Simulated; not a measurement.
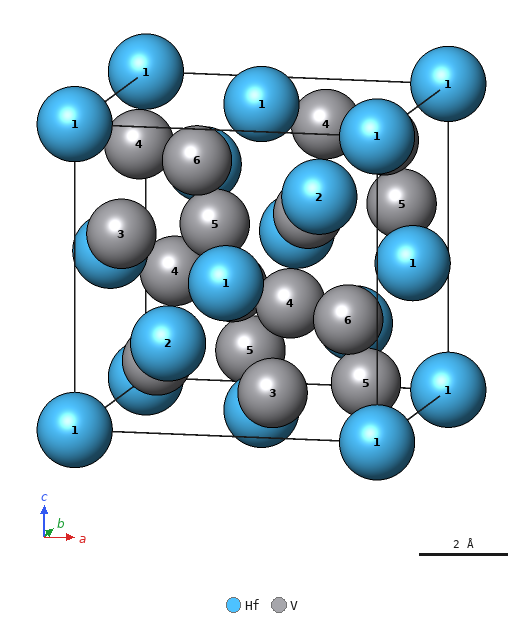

The structure as given in the input (spheres-only view of the cell 4 times as large as that of the calculation, set on its symmetry axes, seen slightly off an axis; atoms are numbered from 1 in the order of the input).

# Band-structure calculation of HfV2

- system: HfV2 (Fd-3m, 6 atoms in the cell)
- method: DFT LDA, scalar-relativistic, plane waves, PAW, no spin polarisation

The structure derives from an entry of the Crystallography Open Database. Figures and captions count atoms from 1; the log counts them from 0 in places.

## Input
```yaml
crystal:
  lattice:
    - [0.0, 3.566492676, 3.566492676]
    - [3.566492676, 0.0, 3.566492676]
    - [3.566492676, 3.566492676, 0.0]
  atoms:
    - { symbol: Hf, position: [0.0, 0.0, 0.0] }
    - { symbol: Hf, position: [0.25, 0.25, 0.25] }
    - { symbol: V, position: [0.625, 0.625, 0.625] }
    - { symbol: V, position: [0.125, 0.625, 0.625] }
    - { symbol: V, position: [0.625, 0.625, 0.125] }
    - { symbol: V, position: [0.625, 0.125, 0.625] }
basis:
  ecutwfc: 420
kpoints:
  mp_grid: { grid: [10, 10, 10] }
  band_path:
    path:
      - [[0.0, 0.0, 0.0], [0.5, 0.0, 0.5], [0.625, 0.25, 0.625]]
      - [[0.375, 0.375, 0.75], [0.0, 0.0, 0.0], [0.5, 0.5, 0.5], [0.5, 0.25, 0.75], [0.5, 0.0, 0.5]]
    npoints: 14
hamiltonian:
  xc: lda
scf:
  occupations: { method: gaussian, width: 0.1 }
  n_extra_bands: 15
output:
  forces: true
  stress: true
  eigenvalues: true
  populations: true
  dos: { projected: true, de: 0.02, nscf_kmesh: { grid: [15, 15, 15] } }
  bader: true
  write_density: true
  write_potential: true
  elf: true
  volumetric_format: npy
```

Run on 2 threads of Intel Xeon @ 2.50GHz (Skylake/Cascade Lake), 189 GiB of memory available, shared host.

Launched with:
```bash
dft run input.yaml --threads 2 --pin off --max-ram 5120MiB --backend cpu --events-out ev --progress --plain --runs-dir out
```

## What the program printed
```
scf.n_extra_bands = 15 over 52 filled bands (N_el = 104.0): the run solves 67 bands
Engine: dft, x86_64-unknown-linux-gnu
Pseudopotentials: kind: paw
Pseudopotential: Hf, paw, valence charge 26, recommended cutoff 420 eV (normal), Hf.paw
Pseudopotential: V, paw, valence charge 13, recommended cutoff 420 eV (normal), V.paw
Functional definition: SPW92
  exchange = slater_x
  correlation = pw_c
Crystal: 6 atoms, lattice volume = 90.731 Å³
Basis set: ecut = 420 eV, 1807 PW (Γ)
Bands: 67, of which v1, the nominal top of the filled ones, is band 52 counted from 1 (51 counted from 0)
Symmetry: 48 space group operations
Space group: Fd-3m (ITA 227), of the structure as read, at distance tolerance 4.5e-5 Å
k-points: 47 of 1000
Non-local potential: Hf, projectors of the file, l = 0: 3, l = 1: 2, l = 2: 2, l = 3: 3
Non-local potential: V, projectors of the file, l = 0: 3, l = 1: 2, l = 2: 3, l = 3: 1
PAW form: soft (Blöchl's): semilocal exchange-correlation on the pseudo side does not see the compensation charge
PAW frozen core: Hf, regenerated for the run's functional, and the local potential with it (the file was generated under x = pbe(κ = 0.804, μ = 0.2195149727645171), c = pbe(β = 0.06672455060314922))
PAW frozen core: V, regenerated for the run's functional, and the local potential with it (the file was generated under x = pbe(κ = 0.804, μ = 0.2195149727645171), c = pbe(β = 0.06672455060314922))
PAW one-centre angular grid: Hf, 590 points (default); XC on 64 Gauss nodes
PAW one-centre angular grid: V, 590 points (default); XC on 64 Gauss nodes
Initial density: superposition of atomic densities (neutral atoms: chi_scale 0, normalization atom), corrected by the library's trained network
Initial wavefunctions: pseudopotential atomic-orbital guess
Functional: x = slater, c = lda
SCF iter   1: F=—  HF=-42395.410996 eV  |F-HF|=—  |Δ(HF+E_count)|=         —  Δρ=7.52e-3  dr2=4.18e-2  ethr=1.77e-3  ⟨swp⟩=3.7  Hψ=9116  notcnv=0
preconditioner: auto → Kerker (q_TF=auto, 2.791 Å⁻¹)  [metal: Δε(μ)=0.007 eV  Ē_g=12.785 eV  σ=0.100 eV  W_gap=0.04  n_scr=26 (ndim 8)  ℏωp=32.1 eV  f_vac=0.000  D(μ)=10.94/eV (n_scr^D=168)]
SCF iter   2: F=—  HF=-42395.407024 eV  |F-HF|=—  |Δ(HF+E_count)|=   3.97e-3  Δρ=4.45e-3  dr2=1.37e-2  ethr=4.02e-5  ⟨swp⟩=1.0  Hψ=3669  notcnv=0  defer=3
SCF iter   3: F=—  HF=-42395.407174 eV  |F-HF|=—  |Δ(HF+E_count)|=   1.50e-4  Δρ=1.30e-3  dr2=2.07e-3  ethr=1.32e-5  ⟨swp⟩=2.1  Hψ=4028  notcnv=0  defer=3
SCF iter   4: F=—  HF=-42395.405104 eV  |F-HF|=—  |Δ(HF+E_count)|=   2.07e-3  Δρ=5.29e-4  dr2=2.55e-4  ethr=1.99e-6  ⟨swp⟩=2.0  Hψ=5099  notcnv=0  defer=3
SCF iter   5: F=—  HF=-42395.405030 eV  |F-HF|=—  |Δ(HF+E_count)|=   7.47e-5  Δρ=1.73e-4  dr2=1.68e-5  ethr=2.45e-7  ⟨swp⟩=2.0  Hψ=5117  notcnv=0  defer=3
SCF iter   6: F=—  HF=-42395.405022 eV  |F-HF|=—  |Δ(HF+E_count)|=   7.77e-6  Δρ=2.52e-5  dr2=2.86e-7  ethr=1.61e-8  ⟨swp⟩=2.6  Hψ=5331  notcnv=0  defer=3
SCF iter   7: F=—  HF=-42395.405022 eV  |F-HF|=—  |Δ(HF+E_count)|=   7.58e-8  Δρ=1.34e-5  dr2=1.25e-7  ethr=9.62e-11  ⟨swp⟩=12.0  Hψ=24538  notcnv=0
SCF iter   8: F=-42395.405022 eV  HF=-42395.405022 eV  |F-HF|=3.81e-8  |Δ(HF+E_count)|=   5.53e-8  Δρ=4.07e-6  dr2=1.11e-8  ethr=9.62e-11  ⟨swp⟩=7.0  Hψ=16733  notcnv=0
SCF 1 converged in 8 iterations: F = -42395.405022 eV  dr2 = 1.11e-8
  greatest PAW one-centre occupation: 1.000 electrons in one spin orbital (limit 2), on the V atom at site 5 (counted from 0), in its partial waves of l = 0
```

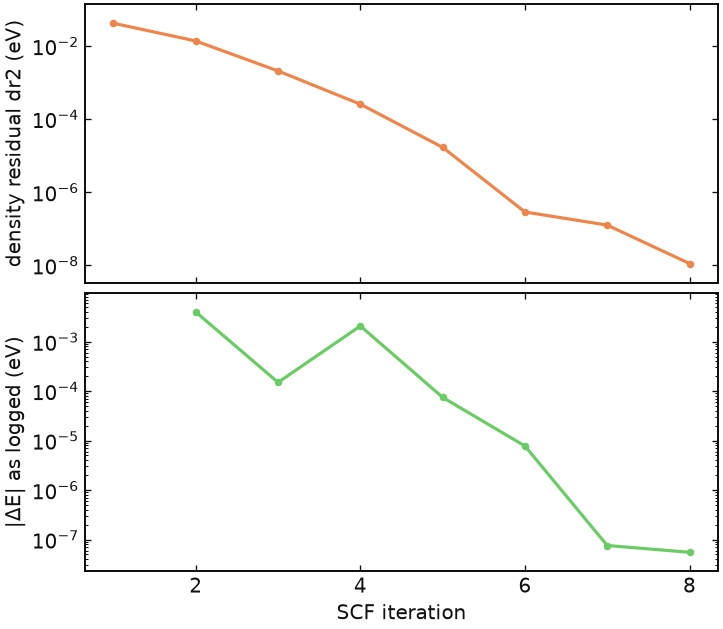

Convergence of the self-consistent field: density residual dr2 and size of the energy change against the SCF iteration. The residual falls at every step.

```
NSCF: frozen V_eff on 86 k-points
NSCF: frozen V_eff on 120 k-points
SCF converged after 8 iterations
Free energy (F): -42395.405022 eV
Harris-Foulkes:  -42395.405022 eV  (|F-HF|=3.81e-8)
Internal energy: -42395.349384 eV  (E = F + TS)
E sigma→0 (E₀):  -42395.377203 eV
Entropy (-TS):   -0.055638 eV (-9.273 meV/atom)
Fermi energy:    19.095786 eV
--- Per-component energies (eV) ---
  E_band       = -337.832261
  E_kinetic    = 2209.835089
  E_local      = -13298.480390  (includes V_loc(G=0)·N_el)
  E_nonlocal   = -2622.973639
  E_hartree    = 6274.389872
  E_xc         = -1117.370073
  E_vxc        = -1199.030779  (∫ρ·V_xc dr)
  E_paw        = -17623.182506  (= ΣΔE_a)
  E_vpaw       = 2024.023981  (= ΣTr[D̂ρ^β])
  E_aug_tail   = 0.000999  (compensation charges beyond the density's cutoff)
  E_ewald      = -16223.867819
  E_core_change = 6.299084  (= ΣΔE_core)
  E_smearing   = -0.055638  (= −TS)
  E_closure    = 0.000000  (closes the sum)
  Σ components = -42395.405022   (vs F -42395.405022, Δ=0.00e0)
--- Forces (eV/Å), atoms counted from 1 ---
  atom   1  Hf    -0.00000000     0.00000000    -0.00000000
  atom   2  Hf    -0.00000000    -0.00000000     0.00000000
  atom   3  V      0.00000000    -0.00000000     0.00000000
  atom   4  V      0.00000000    -0.00000000    -0.00000000
  atom   5  V      0.00000000    -0.00000000     0.00000000
  atom   6  V      0.00000000    -0.00000000    -0.00000000
  max |Σ_I F_I| component: 2.31e-18 eV/Å
--- Stress (GPa, compression-positive) ---
       -0.001106       0.000000       0.000000
        0.000000      -0.001106      -0.000000
        0.000000       0.000000      -0.001106
  P = ⅓ Tr σ = -0.0011 GPa (-0.011 kbar)
--- Band table (eV; the first three rows and the last of 47) ---
  k-point 0: bands = ["-43.6856", "-43.4392", "-43.4392", "-43.4392", "-41.6093", "-41.5531", "-18.5878", "-18.0648", "-18.0648", "-18.0648", "-17.8953", "-17.8953", "-17.4438", "-17.4438", "-17.4438", "-17.2562", "-17.2562", "-17.2562", "-10.4716", "-10.4716", "-10.4716", "-10.1636", "-10.1636", "-10.1636", "8.3520", "8.3679", "8.3679", "8.3679", "8.3760", "8.3760", "8.3760", "8.4000", "8.4000", "8.4000", "8.4089", "8.4089", "8.4089", "8.4115", "12.3386", "15.6385", "16.6408", "16.6408", "16.6408", "17.6377", "17.6377", "17.6377", "18.2995", "18.2995", "18.6876", "18.6876", "19.6751", "19.6751", "19.6751", "20.7900", "20.7900", "20.7900", "21.2029", "21.2029", "21.4405", "21.4405", "21.4405", "22.1103", "22.9587", "22.9587", "22.9587", "23.6358", "23.6358"]
  k-point 1: bands = ["-43.6811", "-43.4437", "-43.4392", "-43.4392", "-41.6084", "-41.5541", "-18.5680", "-18.0589", "-18.0556", "-18.0556", "-17.8913", "-17.8913", "-17.4544", "-17.4544", "-17.4438", "-17.2841", "-17.2600", "-17.2600", "-10.4731", "-10.4731", "-10.4677", "-10.1691", "-10.1615", "-10.1615", "8.3528", "8.3672", "8.3672", "8.3677", "8.3762", "8.3778", "8.3778", "8.3986", "8.3986", "8.3997", "8.4090", "8.4090", "8.4090", "8.4108", "12.4634", "15.6959", "16.6505", "16.6505", "16.6843", "17.4612", "17.6541", "17.6541", "18.3294", "18.3294", "18.7532", "18.7532", "19.5270", "19.5975", "19.5975", "20.7798", "20.8045", "20.8045", "21.1912", "21.1912", "21.4277", "21.4729", "21.4729", "21.7084", "22.9201", "22.9201", "23.3986", "23.5756", "23.5756"]
  k-point 2: bands = ["-43.6684", "-43.4566", "-43.4392", "-43.4392", "-41.6058", "-41.5571", "-18.5144", "-18.0383", "-18.0324", "-18.0324", "-17.8760", "-17.8760", "-17.4873", "-17.4873", "-17.4438", "-17.3641", "-17.2686", "-17.2686", "-10.4768", "-10.4768", "-10.4604", "-10.1805", "-10.1562", "-10.1562", "8.3548", "8.3667", "8.3667", "8.3674", "8.3767", "8.3811", "8.3811", "8.3955", "8.3955", "8.3988", "8.4085", "8.4085", "8.4091", "8.4091", "12.8263", "15.8206", "16.6825", "16.6825", "16.7997", "17.0465", "17.7266", "17.7266", "18.4080", "18.4080", "18.8599", "18.8599", "19.1624", "19.4422", "19.4422", "20.7171", "20.8362", "20.8362", "21.1328", "21.1328", "21.1341", "21.3947", "21.5686", "21.5686", "22.7475", "22.7475", "23.5025", "23.5025", "23.6357"]
  k-point 46: bands = ["-43.5627", "-43.5627", "-43.4395", "-43.4395", "-41.5823", "-41.5823", "-18.1086", "-18.1086", "-17.8996", "-17.8996", "-17.7348", "-17.7348", "-17.7216", "-17.7216", "-17.5481", "-17.5481", "-17.3550", "-17.3550", "-10.5215", "-10.5215", "-10.3178", "-10.3178", "-10.1149", "-10.1149", "8.3653", "8.3653", "8.3748", "8.3748", "8.3773", "8.3773", "8.3875", "8.3875", "8.3938", "8.3938", "8.4008", "8.4008", "8.4066", "8.4066", "15.7257", "15.7257", "16.0684", "16.0684", "17.6656", "17.6656", "17.8555", "17.8555", "18.2798", "18.2798", "18.4555", "18.4555", "19.1136", "19.1136", "19.1527", "19.1527", "19.7486", "19.7486", "20.7369", "20.7369", "21.8302", "21.8302", "22.0719", "22.0719", "22.5753", "22.5753", "23.2587", "23.2587", "24.1288"]
--- Löwdin populations: 6 sites ---
  site symbol       q [e]
     0     Hf     26.1513
     1     Hf     26.1513
     2      V     12.8007
     3      V     12.8007
     4      V     12.8007
     5      V     12.8007
  spilling = 0.004753 (of n_electrons = 104.000000)
--- Bader charges: 6 sites ---
  site symbol  charge [e]  shift [e]
     0     Hf      0.6116     0.0000
     1     Hf      0.6116     0.0000
     2      V     -0.3058     0.0000
     3      V     -0.3058     0.0000
     4      V     -0.3058     0.0000
     5      V     -0.3058     0.0000
  estimated error of the sums over rays = 3.4e-4 e
```

## File bader_charges.tsv
```
# site	symbol	x_ang	y_ang	z_ang	partial_charge_e	electrons	volume_ang3	relative_density_drop	shared_charge_e	partial_wave_shift_e
# quadrature_error_electrons = 3.4e-4
0	Hf	0.0000	0.0000	0.0000	0.61162	71.38838	16.69	-	0.61162	0.00000
1	Hf	1.7832	1.7832	1.7832	0.61160	71.38840	16.69	-	0.61160	0.00000
2	V	4.4581	4.4581	4.4581	-0.30581	23.30581	14.34	-	-0.30581	0.00000
3	V	4.4581	2.6749	2.6749	-0.30580	23.30580	14.34	-	-0.30580	0.00000
4	V	2.6749	2.6749	4.4581	-0.30580	23.30580	14.34	-	-0.30580	0.00000
5	V	2.6749	4.4581	2.6749	-0.30581	23.30581	14.34	-	-0.30581	0.00000
```

## File populations.tsv
```
# site	symbol	l	j	q
# orbitals = lowdin
# n_electrons = 104.000000
# spilling = 0.004753
0	Hf	0_5S	-	1.955778
0	Hf	0_6S	-	0.867477
0	Hf	1_5P	-	5.977768
0	Hf	2_5D	-	3.355848
0	Hf	3_4F	-	13.994471
1	Hf	0_5S	-	1.955778
1	Hf	0_6S	-	0.867477
1	Hf	1_5P	-	5.977768
1	Hf	2_5D	-	3.355848
1	Hf	3_4F	-	13.994471
2	V	0_3S	-	1.979263
2	V	0_4S	-	0.741959
2	V	1_3P	-	5.978382
2	V	2_3D	-	4.101141
3	V	0_3S	-	1.979263
3	V	0_4S	-	0.741959
3	V	1_3P	-	5.978382
3	V	2_3D	-	4.101141
4	V	0_3S	-	1.979263
4	V	0_4S	-	0.741959
4	V	1_3P	-	5.978382
4	V	2_3D	-	4.101141
5	V	0_3S	-	1.979263
5	V	0_4S	-	0.741959
5	V	1_3P	-	5.978382
5	V	2_3D	-	4.101141
```

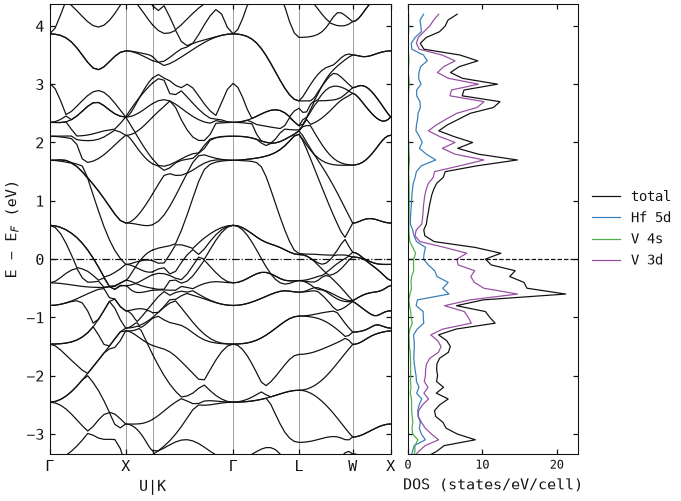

Band structure along Γ–X–U|K–Γ–L–W–X and density of states (projected on Löwdin-orthogonalised atomic shells), with energies from the Fermi level. Bands cross the Fermi level: a metal at this level of theory.

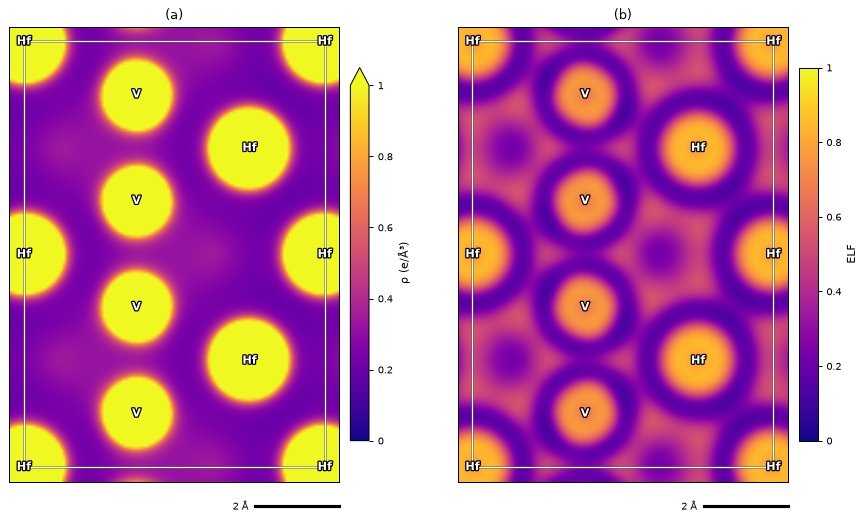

(a) valence electron density; (b) ELF on the (101) plane of the conventional cell. Atoms in the plane: Hf and V. V–V (2.52 Å): ρ at the midpoint is about 0.34 e/Å³; the ELF is about 0.25 at the midpoint (no localised pair between them). Hf–V (2.96 Å): the density is about 0.23 e/Å³ at the midpoint; the ELF is about 0.25 at the midpoint; no shared electron pair. Hf–Hf (3.09 Å): ρ at the midpoint is about 0.2 e/Å³; the ELF is about 0.20 at the midpoint; no localised pair between them. Away from the nuclei the density in this plane falls to 0.2 e/Å³ at its lowest. 5. The strong features right at Hf and V lie inside the PAW spheres (semicore, d or f shells) and say nothing about bonding. The fields are those of the smooth PAW valence density.

## Key numbers

| quantity | value |
| --- | --- |
| outcome | converged |
| space group (tolerance 0.01 Å) | Fd-3m (227) |
| electrons treated | 104 |
| free energy | −42395.4050 eV |
| Fermi energy | 19.096 eV |
| gap on the k-point mesh | none (metallic) |
| pressure | 0.00 GPa |
| largest force (length of the vector) | under 0.001 eV/Å |
| wall time | 87 s (CPU time 2.7 min) |
| peak memory | 0.72 GiB |

## Notes

The run has no spin polarisation, so a magnetic state may lie lower. Spin–orbit coupling is left out, which matters for Hf.
